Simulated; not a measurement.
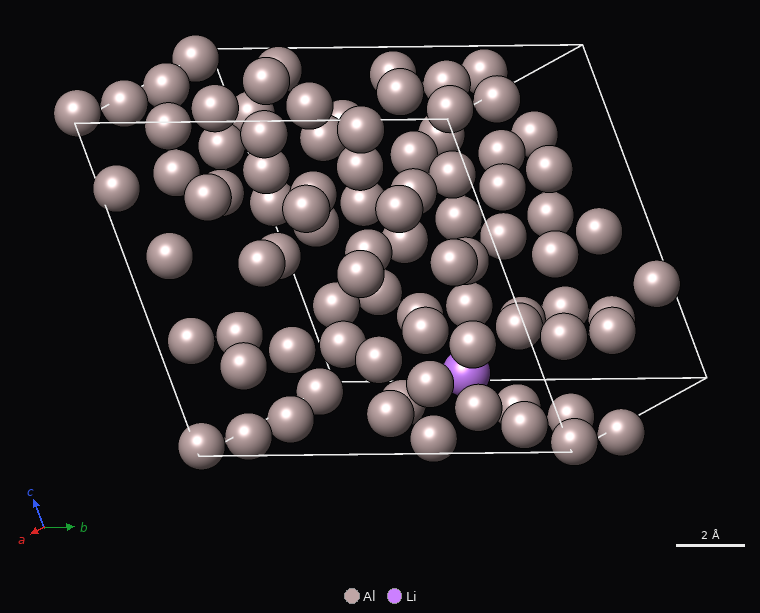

*The structure (spheres-only view of the cell of the calculation, seen at an oblique angle).*

# Run report: LiAl64, single-point calculation (part 1 of 2)

System: LiAl64 (defect cell, 65 atoms in the cell).
Method: DFT PBE, scalar-relativistic, plane waves, PAW, spin-polarised.

The structure derives from a Materials Project entry.

## Input file
```yaml
crystal:
  lattice:
    - [-6.364875, 6.364875, 6.364875]
    - [6.364875, -6.364875, 6.364875]
    - [6.364875, 6.364875, -6.364875]
  atoms:
    - { symbol: Al, position: [-0.0620924375, -0.0100848078, 0.0162045538] }
    - { symbol: Al, position: [0.028120711, -0.027746567, 0.2888084461] }
    - { symbol: Al, position: [0.0291522085, 0.0288102303, 0.5444511334] }
    - { symbol: Al, position: [-0.0265649138, 0.0349188627, 0.7974353446] }
    - { symbol: Al, position: [-0.1015028555, 0.2028835326, -0.0342088746], spin: 0.2 }
    - { symbol: Al, position: [-0.021677486, 0.1993815745, 0.2625436377] }
    - { symbol: Al, position: [0.0358924689, 0.2732832326, 0.5428374996] }
    - { symbol: Al, position: [0.0106734989, 0.2859846838, 0.7761013469] }
    - { symbol: Al, position: [-0.0750580308, 0.462804555, -0.0554821365], spin: 0.2 }
    - { symbol: Al, position: [0.0442767949, 0.4566671926, 0.233301573] }
    - { symbol: Al, position: [0.0450673721, 0.5150871937, 0.4944191883] }
    - { symbol: Al, position: [0.0119907419, 0.538453185, 0.7390499474] }
    - { symbol: Al, position: [-0.0359596161, 0.7429661174, -0.0361540997] }
    - { symbol: Al, position: [0.0142661553, 0.6957884893, 0.2115594847] }
    - { symbol: Al, position: [0.0363949583, 0.7601719633, 0.499789827] }
    - { symbol: Al, position: [0.0204674753, 0.7906634008, 0.7373980622] }
    - { symbol: Al, position: [0.1796566068, 0.0303687852, 0.0106742086] }
    - { symbol: Al, position: [0.2339680595, -0.093948804, 0.2288728067] }
    - { symbol: Al, position: [0.253670052, -0.0316138319, 0.4968247289] }
    - { symbol: Al, position: [0.2461632715, 0.0419478509, 0.7633135772] }
    - { symbol: Al, position: [0.2441699343, 0.2684932792, -0.0124959006] }
    - { symbol: Al, position: [0.2272241705, 0.1807565428, 0.2777643651] }
    - { symbol: Al, position: [0.2505403926, 0.2186119474, 0.5287078269] }
    - { symbol: Al, position: [0.2722630536, 0.3331759945, 0.7897393741] }
    - { symbol: Al, position: [0.2575414423, 0.5763307574, -0.0264364527], spin: 0.2 }
    - { symbol: Al, position: [0.3151343605, 0.4328091218, 0.2630552628] }
    - { symbol: Al, position: [0.2526320455, 0.4401467146, 0.4774467712] }
    - { symbol: Al, position: [0.2637800236, 0.5545711817, 0.7348600045] }
    - { symbol: Al, position: [0.2328966944, 0.8108934534, -0.0289691778] }
    - { symbol: Al, position: [0.2706185784, 0.6809870621, 0.2377890404] }
    - { symbol: Al, position: [0.2740407742, 0.7168790268, 0.4894108156] }
    - { symbol: Al, position: [0.2519111442, 0.7851834058, 0.7333345016] }
    - { symbol: Al, position: [0.4583841499, 0.0457458997, -0.0108835866] }
    - { symbol: Al, position: [0.5103993697, 0.0165357688, 0.254682818] }
    - { symbol: Al, position: [0.4815110248, -0.0726771377, 0.4789188139] }
    - { symbol: Al, position: [0.4703305441, -0.0082675248, 0.7320846528] }
    - { symbol: Al, position: [0.4982337676, 0.3351536702, 0.0108872899] }
    - { symbol: Al, position: [0.4582023625, 0.2605768072, 0.2105397196] }
    - { symbol: Al, position: [0.4640796867, 0.1761308181, 0.4790668469] }
    - { symbol: Al, position: [0.4710383858, 0.2351927921, 0.7384921544] }
    - { symbol: Al, position: [0.5146755536, 0.583453136, 0.029672109] }
    - { symbol: Al, position: [0.5913556405, 0.5524499436, 0.2785263948] }
    - { symbol: Al, position: [0.5025026534, 0.4391795614, 0.4953317064] }
    - { symbol: Al, position: [0.485171711, 0.4950676375, 0.7484507578] }
    - { symbol: Al, position: [0.4802971629, 0.8071905544, -0.0073976944] }
    - { symbol: Al, position: [0.5723757172, 0.7984826026, 0.2843954829] }
    - { symbol: Al, position: [0.5186744262, 0.6978376876, 0.4706985473] }
    - { symbol: Al, position: [0.4833702189, 0.7330989477, 0.7214349523] }
    - { symbol: Al, position: [0.6884928451, 0.0165920265, -0.0104381419] }
    - { symbol: Al, position: [0.7984505847, 0.0063755193, 0.3011350267] }
    - { symbol: Al, position: [0.7918595622, 0.0304303972, 0.5540751075] }
    - { symbol: Al, position: [0.6909285712, -0.0556437385, 0.7267197739] }
    - { symbol: Al, position: [0.6850318726, 0.2523099646, -0.0282124412] }
    - { symbol: Al, position: [0.7401732578, 0.2419133118, 0.2579296149] }
    - { symbol: Al, position: [0.7728290092, 0.260204111, 0.5251943496] }
    - { symbol: Al, position: [0.6956198618, 0.1881422163, 0.7202985929] }
    - { symbol: Al, position: [0.7106990627, 0.5188278125, -0.0179997419] }
    - { symbol: Al, position: [0.8222701648, 0.4996940012, 0.2435967596] }
    - { symbol: Al, position: [0.7880335483, 0.5209652125, 0.4934686032] }
    - { symbol: Al, position: [0.7120799539, 0.441187947, 0.7160393195] }
    - { symbol: Al, position: [0.7318468857, 0.7839318389, 0.0239455773] }
    - { symbol: Al, position: [0.8195930887, 0.7643318009, 0.2858781554] }
    - { symbol: Al, position: [0.8177481583, 0.7947518238, 0.5310476745] }
    - { symbol: Al, position: [0.744707125, 0.724693228, 0.7264749068] }
    - { symbol: Li, position: [0.128513393, 0.4179124753, 0.0504271294], spin: 0.2 }
magnetization:
  spin_polarized: true
basis:
  ecutwfc: 420
  fft_grid_basis: typed
kpoints:
  mp_grid: { grid: [1, 1, 1] }
hamiltonian:
  xc: pbe
  pseudopotentials: { kind: paw }
scf:
  occupations: { method: gaussian, width: 0.05 }
output:
  forces: true
  stress: false
  eigenvalues: true
  bader: true
  write_density: true
  volumetric_format: npy
  populations: true
```

Launched with:
```bash
dft run input.yaml --threads 4 --pin off --max-ram 10240MiB --backend cpu --events-out ev --progress --plain --runs-dir out
```

## What the program printed
```
Engine: dft, aarch64-unknown-linux-gnu
Pseudopotentials: kind: paw
Pseudopotential: Al, paw, valence charge 3, recommended cutoff 420 eV (normal), Al.paw
Pseudopotential: Li, paw, valence charge 3, recommended cutoff 420 eV (normal), Li.paw
Functional definition: PBE
  parameter kappa = 0.804
  parameter beta = 0.06672455060314922
  exchange = pbe_x(kappa = kappa, mu = beta*pi^2/3)
  correlation = pbe_c(beta = beta)
Crystal: 65 atoms, lattice volume = 1031.406 Å³
Basis set: ecut = 420 eV, 20209 PW (Γ), exchange–correlation on 150×150×150 points (8 copies of the dense FFT grid, shifted against one another)
Bands: 163, of which v1, the nominal top of the filled ones, is band 98 counted from 1 (97 counted from 0)
Symmetry: 1 space group operations
Space group: P1 (ITA 1), of the structure as read, at distance tolerance 1.0e-4 Å
Magnetic group: BNS 1.1 (UNI 1), of the structure as read, at distance tolerance 1.0e-4 Å
k-points: 1
Non-local potential: Al, projectors of the file, l = 0: 2, l = 1: 2, l = 2: 1
Non-local potential: Li, projectors of the file, l = 0: 3, l = 1: 2, l = 2: 1
PAW form: soft (Blöchl's): semilocal exchange-correlation on the pseudo side does not see the compensation charge
PAW one-centre angular grid: Al, 110 points (default); XC on 64 Gauss nodes
PAW one-centre angular grid: Li, 110 points (default); XC on 64 Gauss nodes
Initial density: superposition of atomic densities (chi_scale 0.1, normalization cell, long waves kept (reshape's long-wave potential 0.05 eV rms))
Starting moments: Σ|m| = 0.8 μB on 4 of 65 sites
Initial wavefunctions: pseudopotential atomic-orbital guess
Functional: x = pbe(κ = 0.804, μ = 0.2195149727645171), c = pbe(β = 0.06672455060314922)
SCF iter   1: F=—  HF=-34594.180819 eV  |F-HF|=—  |Δ(HF+E_count)|=         —  Δρ=1.55e-2 (↑1.52e-2 ↓1.55e-2)  dr2=3.32e1  dr2_m=7.82e-2  M=0.270 μB ∫|m|=0.362 μB  β_m=0.30  ethr=3.10e-3  ⟨swp⟩=6.0  Hψ=1696  notcnv=0  defer=26
preconditioner: auto → Kerker (q_TF=auto, 2.067 Å⁻¹)  [metal: Δε(μ)=0.019 eV  Ē_g=6.772 eV  σ=0.050 eV  W_gap=0.21  n_scr=140 (ndim 8)  ℏωp=16.1 eV  f_vac=0.000  D(μ)=30.61/eV (n_scr^D=224)]
spin=Collinear: Kerker preconditioning applied to the charge; magnetization (m = ρ↑ − ρ↓) channel mixes plain (no charge-response kernel on spin).
SCF iter   2: F=—  HF=-34591.638063 eV  |F-HF|=—  |Δ(HF+E_count)|=    2.54e0  Δρ=1.20e-2 (↑1.17e-2 ↓1.20e-2)  dr2=1.78e1  dr2_m=3.95e-2  M=0.215 μB ∫|m|=0.319 μB  β_m=0.30  ethr=3.10e-3  ⟨swp⟩=1.0  Hψ=376  notcnv=0  defer=45
SCF iter   3: F=—  HF=-34587.959287 eV  |F-HF|=—  |Δ(HF+E_count)|=    3.68e0  Δρ=2.91e-3 (↑2.91e-3 ↓2.91e-3)  dr2=8.97e-1  dr2_m=2.00e-2  M=0.201 μB ∫|m|=0.276 μB  β_m=0.30  ethr=3.10e-3  ⟨swp⟩=3.0  Hψ=430  notcnv=0  defer=45
SCF iter   4: F=—  HF=-34587.844240 eV  |F-HF|=—  |Δ(HF+E_count)|=   1.15e-1  Δρ=2.17e-3 (↑2.13e-3 ↓2.17e-3)  dr2=2.45e-1  dr2_m=1.02e-2  M=0.194 μB ∫|m|=0.265 μB  β_m=0.30  ethr=4.60e-4  ⟨swp⟩=3.0  Hψ=384  notcnv=0  defer=96
SCF iter   5: F=—  HF=-34587.766407 eV  |F-HF|=—  |Δ(HF+E_count)|=   7.78e-2  Δρ=8.01e-4 (↑7.85e-4 ↓8.01e-4)  dr2=8.65e-3  dr2_m=5.21e-3  M=0.191 μB ∫|m|=0.256 μB  β_m=0.30  ethr=1.25e-4  ⟨swp⟩=3.0  Hψ=457  notcnv=0  defer=96
SCF iter   6: F=—  HF=-34587.766392 eV  |F-HF|=—  |Δ(HF+E_count)|=   1.52e-5  Δρ=5.57e-4 (↑5.55e-4 ↓5.57e-4)  dr2=2.36e-3  dr2_m=2.68e-3  M=0.196 μB ∫|m|=0.253 μB  β_m=0.30  ethr=4.43e-6  ⟨swp⟩=2.5  Hψ=429  notcnv=0  defer=96
SCF iter   7: F=—  HF=-34587.766858 eV  |F-HF|=—  |Δ(HF+E_count)|=   4.66e-4  Δρ=3.87e-4 (↑3.83e-4 ↓3.87e-4)  dr2=8.92e-5  dr2_m=1.39e-3  M=0.202 μB ∫|m|=0.254 μB  β_m=0.30  ethr=1.21e-6  ⟨swp⟩=2.0  Hψ=426  notcnv=0  defer=96
Mixer restart at iter 7: flushing history
spin-set hold released at iteration 7 (site moments contracting): the magnetisation degrees of freedom join the quasi-Newton model from the next iteration; the mixer history was flushed
SCF iter   8: F=—  HF=-34587.767619 eV  |F-HF|=—  |Δ(HF+E_count)|=   7.61e-4  Δρ=2.81e-4 (↑2.77e-4 ↓2.81e-4)  dr2=4.29e-5  dr2_m=7.29e-4  M=0.209 μB ∫|m|=0.257 μB  β_m=0.65  ethr=4.57e-8  ⟨swp⟩=2.0  Hψ=522  notcnv=0  defer=96
SCF iter   9: F=—  HF=-34587.768459 eV  |F-HF|=—  |Δ(HF+E_count)|=   8.40e-4  Δρ=4.51e-5 (↑4.49e-5 ↓4.51e-5)  dr2=1.33e-6  dr2_m=1.90e-5  M=0.249 μB ∫|m|=0.290 μB  β_m=0.82  ethr=2.20e-8  ⟨swp⟩=3.0  Hψ=467  notcnv=0  defer=96
SCF iter  10: F=—  HF=-34587.768573 eV  |F-HF|=—  |Δ(HF+E_count)|=   1.14e-4  Δρ=4.34e-5 (↑4.30e-5 ↓4.34e-5)  dr2=1.93e-7  dr2_m=1.76e-5  M=0.289 μB ∫|m|=0.335 μB  β_m=0.91  ethr=6.80e-10  ⟨swp⟩=4.0  Hψ=601  notcnv=0  defer=96
SCF iter  11: F=—  HF=-34587.768667 eV  |F-HF|=—  |Δ(HF+E_count)|=   9.39e-5  Δρ=4.65e-5 (↑4.61e-5 ↓4.65e-5)  dr2=1.18e-7  dr2_m=2.03e-5  M=0.325 μB ∫|m|=0.377 μB  β_m=0.96  ethr=9.90e-11  ⟨swp⟩=4.0  Hψ=624  notcnv=0  defer=96
SCF iter  12: F=-34587.768859 eV  HF=-34587.768786 eV  |F-HF|=7.26e-5  |Δ(HF+E_count)|=   1.20e-4  Δρ=5.05e-5 (↑5.03e-5 ↓5.05e-5)  dr2=4.38e-8  dr2_m=2.40e-5  M=0.369 μB ∫|m|=0.428 μB  β_m=0.96  ethr=5.13e-11  ⟨swp⟩=17.0  Hψ=2281  notcnv=0
SCF iter  13: F=-34587.769114 eV  HF=-34587.769028 eV  |F-HF|=8.60e-5  |Δ(HF+E_count)|=   2.42e-4  Δρ=5.50e-5 (↑5.44e-5 ↓5.50e-5)  dr2=1.73e-7  dr2_m=2.82e-5  M=0.445 μB ∫|m|=0.519 μB  β_m=0.98  ethr=2.24e-11  ⟨swp⟩=8.0  Hψ=1504  notcnv=0
SCF iter  14: F=-34587.769610 eV  HF=-34587.769531 eV  |F-HF|=7.90e-5  |Δ(HF+E_count)|=   5.03e-4  Δρ=5.27e-5 (↑5.15e-5 ↓5.27e-5)  dr2=3.62e-7  dr2_m=2.56e-5  M=0.584 μB ∫|m|=0.688 μB  β_m=0.99  ethr=2.24e-11  ⟨swp⟩=5.0  Hψ=821  notcnv=0
SCF iter  15: F=-34587.769129 eV  HF=-34587.769042 eV  |F-HF|=8.64e-5  |Δ(HF+E_count)|=   4.89e-4  Δρ=5.86e-5 (↑5.86e-5 ↓5.56e-5)  dr2=1.93e-6  dr2_m=3.06e-5  M=0.448 μB ∫|m|=0.525 μB  β_m=0.04  ethr=2.24e-11  ⟨swp⟩=5.0  Hψ=821  notcnv=0  recentre
SCF iter  16: F=-34587.769903 eV  HF=-34587.769852 eV  |F-HF|=5.11e-5  |Δ(HF+E_count)|=   8.10e-4  Δρ=4.37e-5 (↑4.26e-5 ↓4.37e-5)  dr2=9.32e-7  dr2_m=1.75e-5  M=0.680 μB ∫|m|=0.809 μB  β_m=0.99  ethr=2.24e-11  ⟨swp⟩=5.5  Hψ=926  notcnv=0
SCF iter  17: F=-34587.769960 eV  HF=-34587.769895 eV  |F-HF|=6.50e-5  |Δ(HF+E_count)|=   4.25e-5  Δρ=5.58e-5 (↑5.58e-5 ↓4.99e-5)  dr2=5.04e-6  dr2_m=2.61e-5  M=0.849 μB ∫|m|=1.049 μB  β_m=1.00  ethr=2.24e-11  ⟨swp⟩=5.0  Hψ=941  notcnv=0
SCF iter  18: F=-34587.769896 eV  HF=-34587.769850 eV  |F-HF|=4.52e-5  |Δ(HF+E_count)|=   4.41e-5  Δρ=4.24e-5 (↑4.24e-5 ↓4.01e-5)  dr2=5.83e-7  dr2_m=1.60e-5  M=0.671 μB ∫|m|=0.802 μB  β_m=1.00  ethr=2.24e-11  ⟨swp⟩=5.0  Hψ=941  notcnv=0  recentre
SCF iter  19: F=-34587.770073 eV  HF=-34587.770073 eV  |F-HF|=1.51e-7  |Δ(HF+E_count)|=   2.23e-4  Δρ=2.44e-6 (↑2.44e-6 ↓2.33e-6)  dr2=2.72e-9  dr2_m=5.36e-8  M=0.778 μB ∫|m|=0.946 μB  β_m=1.00  ethr=2.24e-11  ⟨swp⟩=7.0  Hψ=1745  notcnv=0
SCF iter  20: F=-34587.770074 eV  HF=-34587.770074 eV  |F-HF|=2.70e-8  |Δ(HF+E_count)|=   4.38e-7  Δρ=1.01e-6 (↑1.01e-6 ↓9.86e-7)  dr2=3.68e-10  dr2_m=9.37e-9  M=0.784 μB ∫|m|=0.955 μB  β_m=1.00  ethr=1.40e-12  ⟨swp⟩=4.5  Hψ=987  notcnv=0
SCF iter  21: F=-34587.770074 eV  HF=-34587.770074 eV  |F-HF|=3.50e-9  |Δ(HF+E_count)|=   7.47e-8  Δρ=3.78e-7 (↑3.78e-7 ↓3.61e-7)  dr2=2.23e-10  dr2_m=1.28e-9  M=0.782 μB ∫|m|=0.951 μB  β_m=1.00  ethr=1.00e-12  ⟨swp⟩=4.0  Hψ=741  notcnv=0
SCF iter  22: F=-34587.770074 eV  HF=-34587.770074 eV  |F-HF|=1.62e-9  |Δ(HF+E_count)|=   6.73e-9  Δρ=2.54e-7 (↑2.54e-7 ↓2.43e-7)  dr2=3.39e-11  dr2_m=5.82e-10  M=0.782 μB ∫|m|=0.952 μB  β_m=1.00  ethr=1.00e-12  ⟨swp⟩=2.0  Hψ=527  notcnv=0
SCF iter  23: F=-34587.770074 eV  HF=-34587.770074 eV  |F-HF|=1.46e-11  |Δ(HF+E_count)|=   5.49e-9  Δρ=3.31e-8 (↑3.29e-8 ↓3.31e-8)  dr2=1.21e-12  dr2_m=1.01e-11  M=0.782 μB ∫|m|=0.952 μB  ethr=1.00e-12  ⟨swp⟩=3.0  Hψ=648  notcnv=0
SCF 1 converged in 23 iterations: F = -34587.770074 eV  dr2 = 1.21e-12
  greatest PAW one-centre occupation: 1.000 electrons in one spin orbital (limit 2), on the Li atom at site 64 (counted from 0), in its partial waves of l = 0
```

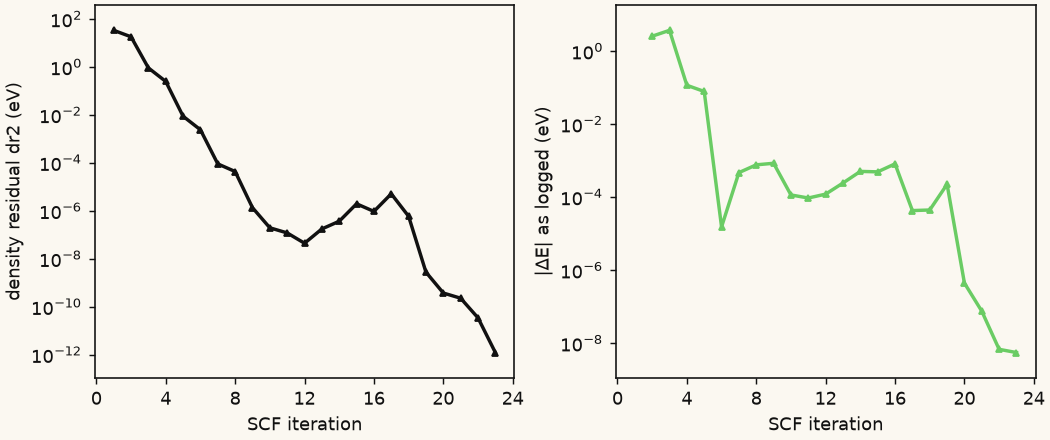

*Convergence of the self-consistent field: density residual dr2 and size of the energy change against the SCF iteration.*

The residual falls unevenly and jumps up by a factor of two or more 4 times on the way down.

```
at 4 of the mixer's solves, the last at iteration 16, it left a direction of its history that read negative out of its fit and stepped the other way along it
SCF converged after 23 iterations
Magnetization: 0.7821 μB (97.8911 up, 97.1089 down)
Absolute magnetization: 0.9615 μB (∫|ρ↑−ρ↓|, with the PAW one-centre terms)
Spin contamination: 0.0043 ħ² per cell (⟨S²⟩ above its minimum at these occupations)
```

Run time: the run behind this (65 atoms in its input) took 4.3 min of wall time on 4 threads of Arm Neoverse V1, with a peak memory of 1.4 GiB. The host was shared with other jobs. The program was a development build.
